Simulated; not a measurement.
# Magnetic order of CrO₂ against temperature

CrO₂ (space group P4₂/mnm, No. 136), a = 4.421 Å and c = 2.917 Å. Exchange couplings were calculated with the PBE+U functional (a plane-wave cutoff of 420 eV and 8 × 8 × 10 k-points), with U = 3.5 eV on Cr d, in the ferromagnetic state. A classical Heisenberg model with these couplings (pairs out to 6.3 Å, 720 spins in a periodic cell) was then sampled by Monte Carlo. The order parameter is 1 when all spins follow the pattern of the state that the couplings come from.

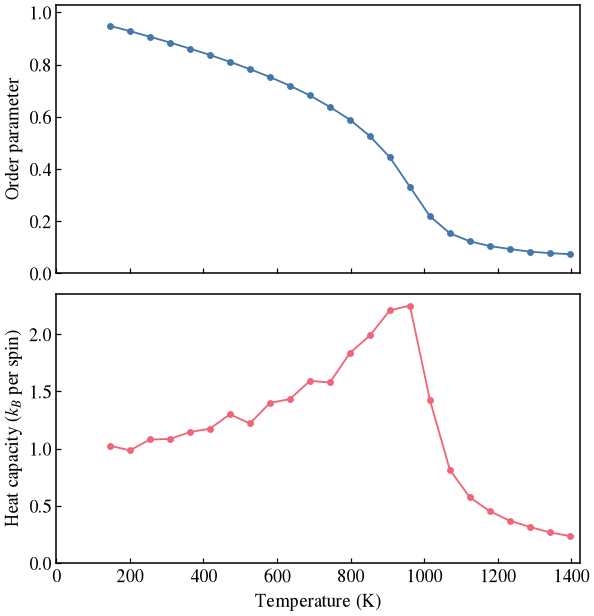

The heat capacity is highest at 961 K, and the order parameter falls through one half at 870 K. Mean-field theory with the same couplings gives 1214 K, 26 % more: it leaves out fluctuations, and the small cell moves the peak down by a few per cent too. The heat capacity tends to about 1 k_B per spin at low temperature, as it must for classical spins; real, quantum spins freeze out and it goes to zero. The measured Curie temperature is about 393 K (arXiv:cond-mat/0701671); the peak computed here lies 145 % above it.

Run time: 31 min on 4 threads of Arm Neoverse V2, shared host (SCF, exchange couplings and bands, from a saved state, PBE+U, spin-polarised, CrO2, 6 atoms, k-mesh 8×8×10, cutoff 420 eV). The earlier runs whose files it reads are not counted.
